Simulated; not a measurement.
**Run report: V2O5, single-point calculation**

The run: single-point calculation of V2O5 (Pmn2₁, 14 atoms in the cell). Method and program: DFT PBE+U+D3(BJ), scalar-relativistic, plane waves, PAW, Ueff = 3.25 eV on V d, no spin polarisation.

The structure derives from an entry of the Crystallography Open Database. It belongs to a series of runs on one base structure; here: the database's cell and atoms. Figures and captions count atoms from 1; the log counts them from 0 in places.

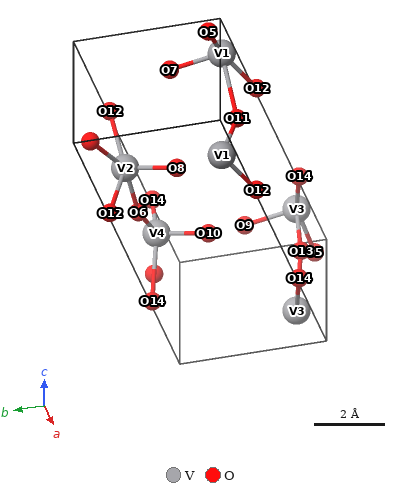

Figure 1. The structure as given in the input (ball-and-stick view of the cell of the calculation, seen at an oblique angle; atoms are numbered from 1 in the order of the input).

Input file:
```yaml
crystal:
  lattice:
    - [11.503, 0.0, 0.0]
    - [0.0, 4.369, 0.0]
    - [0.0, 0.0, 3.557]
  atoms:
    - { symbol: V, position: [0.148, 0.097, 0.0] }
    - { symbol: V, position: [0.352, 0.903, 0.5] }
    - { symbol: V, position: [0.852, 0.097, 0.0] }
    - { symbol: V, position: [0.648, 0.903, 0.5] }
    - { symbol: O, position: [0.0, 0.08, 0.89] }
    - { symbol: O, position: [0.5, 0.92, 0.39] }
    - { symbol: O, position: [0.148, 0.45, 0.92] }
    - { symbol: O, position: [0.352, 0.55, 0.42] }
    - { symbol: O, position: [0.852, 0.45, 0.92] }
    - { symbol: O, position: [0.648, 0.55, 0.42] }
    - { symbol: O, position: [0.2, 0.03, 0.46] }
    - { symbol: O, position: [0.3, 0.97, 0.96] }
    - { symbol: O, position: [0.8, 0.03, 0.46] }
    - { symbol: O, position: [0.7, 0.97, 0.96] }
basis:
  ecutwfc: 420
kpoints:
  mp_grid: { grid: [4, 6, 8] }
hamiltonian:
  xc: pbe
  dispersion: d3bj
  hubbard: { sites: [{ species: V, l: d, u_eff: 3.25 }] }
scf:
  occupations: { method: gaussian, width: 0.02 }
output:
  forces: true
  stress: true
  eigenvalues: true
  populations: true
  write_density: true
  write_potential: true
  elf: true
  volumetric_format: npy
```

Machine: 4 threads of Intel Xeon @ 2.50GHz (Skylake/Cascade Lake), 189 GiB of memory available, shared host.

Run as:
```bash
dft run input.yaml --threads 4 --pin off --max-ram 10240MiB --backend cpu --events-out ev --progress --plain --runs-dir out
```

The program's output:
```
V: projections on atomic orbitals take those of the free atom [Ne] 3s2 3p6 3d3 4s2, of charge +0.00 (hamiltonian.pseudopotentials.projection_atoms); the dataset's partial waves leave at most 5.8e-7 of an orbital's norm unspanned inside its sphere
O: projections on atomic orbitals take those of the free atom [He] 2s2 2p4, of charge +0.00 (hamiltonian.pseudopotentials.projection_atoms); the dataset's partial waves leave at most 1.9e-8 of an orbital's norm unspanned inside its sphere
Engine: dft, x86_64-unknown-linux-gnu
Pseudopotentials: kind: paw
Pseudopotential: V, paw, valence charge 13, recommended cutoff 420 eV (normal), V.paw
Pseudopotential: O, paw, valence charge 6, recommended cutoff 420 eV (normal), O.paw
Functional definition: PBE
  parameter kappa = 0.804
  parameter beta = 0.06672455060314922
  exchange = pbe_x(kappa = kappa, mu = beta*pi^2/3)
  correlation = pbe_c(beta = beta)
Crystal: 14 atoms, lattice volume = 178.763 Å³
Basis set: ecut = 420 eV, 3479 PW (Γ), exchange–correlation on 160×60×48 points (8 copies of the dense FFT grid, shifted against one another)
Bands: 70, of which v1, the nominal top of the filled ones, is band 56 counted from 1 (55 counted from 0)
Symmetry: 4 space group operations
Space group: Pmn21 (ITA 31), of the structure as read, at distance tolerance 5.6e-5 Å
k-points: 60 of 192 (time reversal used)
Non-local potential: V, projectors of the file, l = 0: 3, l = 1: 2, l = 2: 3, l = 3: 1
Non-local potential: O, projectors of the file, l = 0: 2, l = 1: 2, l = 2: 1
PAW form: soft (Blöchl's): semilocal exchange-correlation on the pseudo side does not see the compensation charge
PAW one-centre angular grid: V, 590 points (default); XC on 64 Gauss nodes
PAW one-centre angular grid: O, 110 points (default); XC on 64 Gauss nodes
Initial density: superposition of atomic densities (chi_scale 0.1, normalization cell, long waves of neutral atoms under a Hubbard term (reshape's long-wave potential 0.03 eV rms, cloud 2.19 Å wide))
Initial wavefunctions: pseudopotential atomic-orbital guess
Functional: x = pbe(κ = 0.804, μ = 0.2195149727645171), c = pbe(β = 0.06672455060314922)
SCF iter   1: F=—  HF=-17319.469687 eV  |F-HF|=—  |Δ(HF+E_count)|=         —  Δρ=9.05e-2  dr2=1.80e1  ethr=3.10e-3  ⟨swp⟩=5.5  Hψ=13880  notcnv=0  defer=91
preconditioner: auto → Resta (q_TF=auto, 2.524 Å⁻¹)  ε∞=7.3  [insulator: Δε(μ)=1.822 eV  Ē_g=9.889 eV  σ=0.020 eV  W_gap=1.00  n_scr=48 (ndim 8)  ℏωp=24.8 eV  f_vac=0.099  D(μ)=0.00/eV (n_scr^D=0)  ε∞_Penn≈7.3]
SCF iter   2: F=—  HF=-17316.456947 eV  |F-HF|=—  |Δ(HF+E_count)|=    3.01e0  Δρ=5.63e-2  dr2=5.25e0  ethr=3.10e-3  ⟨swp⟩=2.0  Hψ=7528  notcnv=0  defer=572
SCF iter   3: F=—  HF=-17315.860766 eV  |F-HF|=—  |Δ(HF+E_count)|=   5.96e-1  Δρ=4.08e-2  dr2=3.96e0  ethr=3.10e-3  ⟨swp⟩=2.0  Hψ=7148  notcnv=0  defer=592
SCF iter   4: F=—  HF=-17315.450718 eV  |F-HF|=—  |Δ(HF+E_count)|=   4.10e-1  Δρ=2.09e-2  dr2=8.24e-1  ethr=3.10e-3  ⟨swp⟩=2.6  Hψ=5652  notcnv=0  defer=592
SCF iter   5: F=—  HF=-17315.362181 eV  |F-HF|=—  |Δ(HF+E_count)|=   8.85e-2  Δρ=7.62e-3  dr2=1.06e-1  ethr=7.36e-4  ⟨swp⟩=2.1  Hψ=5298  notcnv=0  defer=576
SCF iter   6: F=—  HF=-17315.395026 eV  |F-HF|=—  |Δ(HF+E_count)|=   3.28e-2  Δρ=2.61e-3  dr2=1.67e-2  ethr=9.50e-5  ⟨swp⟩=2.0  Hψ=5504  notcnv=0  defer=576
SCF iter   7: F=—  HF=-17315.408869 eV  |F-HF|=—  |Δ(HF+E_count)|=   1.38e-2  Δρ=2.51e-3  dr2=1.31e-2  ethr=1.49e-5  ⟨swp⟩=2.0  Hψ=6212  notcnv=0  defer=576
SCF iter   8: F=—  HF=-17315.410546 eV  |F-HF|=—  |Δ(HF+E_count)|=   1.68e-3  Δρ=7.40e-4  dr2=1.19e-3  ethr=1.17e-5  ⟨swp⟩=2.0  Hψ=6079  notcnv=0  defer=576
SCF iter   9: F=—  HF=-17315.412418 eV  |F-HF|=—  |Δ(HF+E_count)|=   1.87e-3  Δρ=2.47e-4  dr2=1.20e-4  ethr=1.06e-6  ⟨swp⟩=2.0  Hψ=5614  notcnv=0  defer=576
SCF iter  10: F=—  HF=-17315.412542 eV  |F-HF|=—  |Δ(HF+E_count)|=   1.24e-4  Δρ=1.93e-4  dr2=7.33e-5  ethr=1.07e-7  ⟨swp⟩=2.0  Hψ=5807  notcnv=0  defer=576
SCF iter  11: F=—  HF=-17315.412548 eV  |F-HF|=—  |Δ(HF+E_count)|=   5.87e-6  Δρ=4.85e-5  dr2=5.14e-6  ethr=6.55e-8  ⟨swp⟩=2.0  Hψ=5232  notcnv=0  defer=576
SCF iter  12: F=—  HF=-17315.412548 eV  |F-HF|=—  |Δ(HF+E_count)|=   8.51e-7  Δρ=3.90e-5  dr2=2.89e-6  ethr=4.59e-9  ⟨swp⟩=2.1  Hψ=5680  notcnv=0  defer=576
SCF iter  13: F=—  HF=-17315.412548 eV  |F-HF|=—  |Δ(HF+E_count)|=   2.50e-7  Δρ=1.77e-5  dr2=6.07e-7  ethr=2.58e-9  ⟨swp⟩=1.8  Hψ=3983  notcnv=0  defer=576
SCF iter  14: F=-17315.412548 eV  HF=-17315.412548 eV  |F-HF|=2.92e-9  |Δ(HF+E_count)|=   4.38e-8  Δρ=2.27e-6  dr2=1.06e-8  ethr=8.93e-11  ⟨swp⟩=13.6  Hψ=30571  notcnv=0
SCF 1 converged in 14 iterations: F = -17315.412548 eV  dr2 = 1.06e-8
  greatest PAW one-centre occupation: 1.000 electrons in one spin orbital (limit 2), on the V atom at site 1 (counted from 0), in its partial waves of l = 0
```

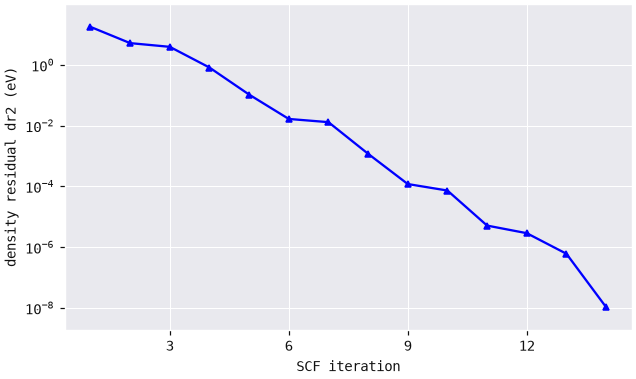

Figure 2. Convergence of the self-consistent field: density residual dr2 against the SCF iteration. The residual falls at every step.

```
SCF converged after 14 iterations
Free energy (F): -17315.412548 eV
Harris-Foulkes:  -17315.412548 eV  (|F-HF|=2.92e-9)
Internal energy: -17315.412548 eV  (E = F + TS)
E sigma→0 (E₀):  -17315.412548 eV
Fermi energy:    6.125786 eV
--- Per-component energies (eV) ---
  E_band       = -1408.297959
  E_kinetic    = 3111.571836
  E_local      = -11899.950471  (includes V_loc(G=0)·N_el)
  E_nonlocal   = 276.953309
  E_hartree    = 4914.148844
  E_xc         = -1260.145741
  E_vxc        = -1603.127743  (∫ρ·V_xc dr)
  E_hubbard    = 13.995072  (on-site DFT+U / exact-exchange correction)
  E_vhub       = 6.993673  (the Hubbard potential's part of the band-sum identity)
  E_paw        = -6020.196997  (= ΣΔE_a)
  E_vpaw       = -1129.054626  (= ΣTr[D̂ρ^β])
  E_aug_tail   = 0.025481  (compensation charges beyond the density's cutoff)
  E_ewald      = -6449.538859
  E_disp       = -2.275021  (pairwise vdW)
  E_smearing   = -0.000000  (= −TS)
  E_closure    = 0.000000  (closes the sum)
  Σ components = -17315.412548   (vs F -17315.412548, Δ=0.00e0)
--- Forces (eV/Å), atoms counted from 1 ---
  atom   1  V     -0.77382460     0.89470523    -2.15729606
  atom   2  V      0.77382460    -0.89470523    -2.15729606
  atom   3  V      0.77382460     0.89470523    -2.15729606
  atom   4  V     -0.77382460    -0.89470523    -2.15729606
  atom   5  O      0.00000000    -3.16473282     0.31007600
  atom   6  O     -0.00000000     3.16473282     0.31007600
  atom   7  O      0.70437580     2.18532981     0.81918912
  atom   8  O     -0.70437580    -2.18532981     0.81918912
  atom   9  O     -0.70437580     2.18532981     0.81918912
  atom  10  O      0.70437580    -2.18532981     0.81918912
  atom  11  O     -3.46606158     0.36419232     1.18307842
  atom  12  O      3.46606158    -0.36419232     1.18307842
  atom  13  O      3.46606158     0.36419232     1.18307842
  atom  14  O     -3.46606158    -0.36419232     1.18307842
  max |Σ_I F_I| component: 3.79e-5 eV/Å
--- Stress (GPa, compression-positive) ---
       24.514352      -0.000000      -0.000000
       -0.000000      11.545774       0.000000
       -0.000000       0.000000      13.741228
  P = ⅓ Tr σ = 16.6005 GPa (166.005 kbar)
--- Band table (eV; the first three rows and the last of 60) ---
  k-point 0: bands = ["-59.8878", "-59.8859", "-59.8710", "-59.8687", "-33.9856", "-33.9544", "-33.9013", "-33.8977", "-33.8546", "-33.8261", "-33.8080", "-33.7569", "-33.7262", "-33.7173", "-33.6789", "-33.6765", "-13.8652", "-13.7063", "-12.0651", "-11.8094", "-11.8050", "-11.7925", "-11.3279", "-11.3264", "-11.1542", "-11.1113", "-1.1906", "-1.0791", "-0.5814", "-0.5393", "0.0750", "0.8414", "0.9078", "1.0387", "1.0482", "1.4409", "1.9542", "2.0772", "2.3243", "2.4641", "2.4718", "2.6098", "2.6429", "2.8238", "2.8327", "2.9369", "2.9863", "2.9932", "3.0752", "3.5047", "3.5828", "3.6496", "3.6965", "3.7580", "4.4024", "4.6747", "7.4038", "7.4273", "7.7931", "7.8722", "8.1989", "8.2664", "8.4420", "8.4558", "8.8905", "8.9320", "8.9861", "9.0733", "9.5033", "9.7156"]
  k-point 1: bands = ["-59.8869", "-59.8849", "-59.8713", "-59.8691", "-33.9833", "-33.9531", "-33.9044", "-33.9001", "-33.8544", "-33.8256", "-33.8154", "-33.7686", "-33.7261", "-33.7135", "-33.6854", "-33.6822", "-13.7626", "-13.6026", "-12.0510", "-11.8203", "-11.8143", "-11.7860", "-11.3169", "-11.3142", "-11.1699", "-11.1210", "-1.3216", "-1.1694", "-0.5004", "-0.4308", "0.2116", "0.8434", "0.9368", "1.0484", "1.0689", "1.4825", "2.0103", "2.0342", "2.2150", "2.4068", "2.4732", "2.5380", "2.5843", "2.6320", "2.7287", "2.8360", "2.8666", "2.9928", "3.0760", "3.4471", "3.5687", "3.6331", "3.7373", "3.9418", "4.3970", "4.6817", "7.4186", "7.4374", "7.7991", "7.8504", "8.2155", "8.2283", "8.2894", "8.3361", "8.6750", "8.8040", "8.9048", "8.9473", "9.5627", "9.6845"]
  k-point 2: bands = ["-59.8842", "-59.8823", "-59.8723", "-59.8704", "-33.9769", "-33.9498", "-33.9149", "-33.9081", "-33.8536", "-33.8304", "-33.8242", "-33.7901", "-33.7268", "-33.7105", "-33.7009", "-33.6952", "-13.4773", "-13.3133", "-12.0733", "-11.8769", "-11.8432", "-11.7720", "-11.2891", "-11.2821", "-11.2030", "-11.1454", "-1.4080", "-1.2089", "-0.3256", "-0.1347", "0.3898", "0.8579", "1.0482", "1.0503", "1.1400", "1.4388", "1.7713", "1.8015", "1.8691", "2.0320", "2.3127", "2.3648", "2.3920", "2.5388", "2.5533", "2.6725", "3.0349", "3.0671", "3.0822", "3.2486", "3.3274", "3.7462", "3.9062", "4.0968", "4.3872", "4.6831", "7.3721", "7.4744", "7.6249", "7.7354", "8.0533", "8.1236", "8.1982", "8.3029", "8.6138", "8.6245", "8.7831", "9.0676", "9.6113", "9.6610"]
  k-point 59: bands = ["-59.8770", "-59.8770", "-59.8753", "-59.8753", "-33.9530", "-33.9530", "-33.9376", "-33.9376", "-33.8497", "-33.8497", "-33.8187", "-33.8187", "-33.7238", "-33.7238", "-33.7136", "-33.7136", "-12.5863", "-12.5863", "-12.4276", "-12.4276", "-11.7662", "-11.7662", "-11.1516", "-11.1516", "-11.1456", "-11.1456", "-0.6357", "-0.6357", "-0.2545", "-0.2545", "0.2614", "0.2614", "0.4535", "0.4535", "0.9505", "0.9505", "1.0639", "1.0639", "1.3620", "1.3620", "1.6963", "1.6963", "1.7835", "1.7835", "2.2946", "2.2946", "2.7681", "2.7681", "3.3896", "3.3896", "4.2036", "4.2036", "4.3852", "4.3852", "4.8929", "4.8929", "7.3921", "7.3921", "7.4823", "7.4823", "8.2324", "8.2324", "8.3482", "8.3482", "8.7946", "8.7946", "8.9645", "8.9645", "10.2963", "10.2963"]
Occupation matrices written to [file]
--- Löwdin populations: 14 sites ---
  site symbol       q [e]
     0      V     11.5557
     1      V     11.5557
     2      V     11.5557
     3      V     11.5557
     4      O      6.6279
     5      O      6.6279
     6      O      6.3834
     7      O      6.3834
     8      O      6.3834
     9      O      6.3834
    10      O      6.6454
    11      O      6.6454
    12      O      6.6454
    13      O      6.6454
  spilling = 0.003630 (of n_electrons = 112.000000)
```

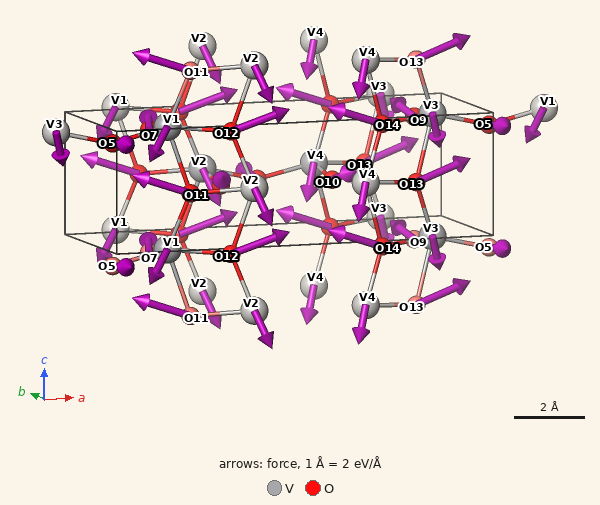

Figure 3. Forces on the atoms as pink arrows (ball-and-stick view of the cell of the calculation, seen slightly off an axis; neighbours outside the cell are drawn fainter; atoms are numbered from 1 in the order of the input). The largest act on O11, O12, O13, O14 (3.68 eV/Å); O5, O6 (3.18 eV/Å); all 4 V atoms (2.46 eV/Å); O7, O8, O9, O10 (2.44 eV/Å). The geometry is not a stationary point of this energy.

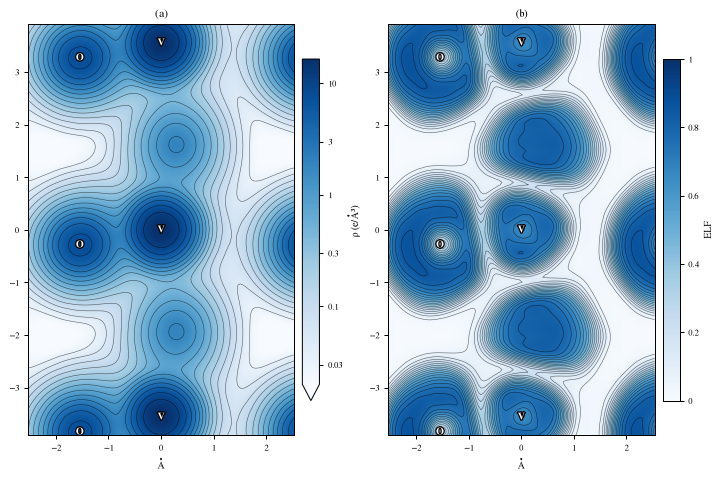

Figure 4. (a) valence charge density (pseudo); (b) ELF on the (100) plane of the conventional cell. The section cuts through V and O sites. V–O (1.57 Å): the density is about 2.1 e/Å³ at the midpoint; the ELF is about 0.35 at the midpoint. Away from the nuclei the density in this plane falls to 0.01 e/Å³ at its lowest. The strong features right at V lie inside the PAW spheres (semicore, d or f shells) and say nothing about bonding. In a PAW calculation such maps are meaningful between the atoms, not at the nuclei.

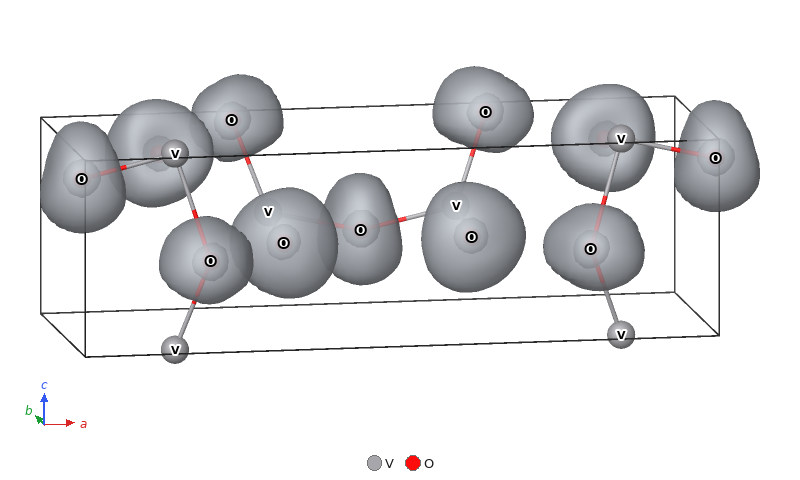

Figure 5. Isosurface of the electron localisation function at 0.65 (grey), seen slightly off an axis. Core shells and regions of very low density are left out. Sticks mark near contacts. The outline is the cell set on symmetry axes. Along the contacts the grid gives the following. V–O (1.57 Å): the ELF is about 0.35 at the midpoint. V–O (1.75 Å): the ELF is about 0.25 at the midpoint.

Key numbers:

| quantity | value |
| --- | --- |
| outcome | converged |
| space group (tolerance 0.01 Å) | Pmn2₁ (31) |
| electrons treated | 112 |
| free energy | −17315.4125 eV |
| Fermi energy | 6.126 eV |
| gap on the k-point mesh | 2.34 eV |
| pressure | 16.60 GPa |
| largest force (length of the vector) | 3.680 eV/Å |
| wall time | 72 s (CPU time 4.5 min) |
| peak memory | 1.2 GiB |
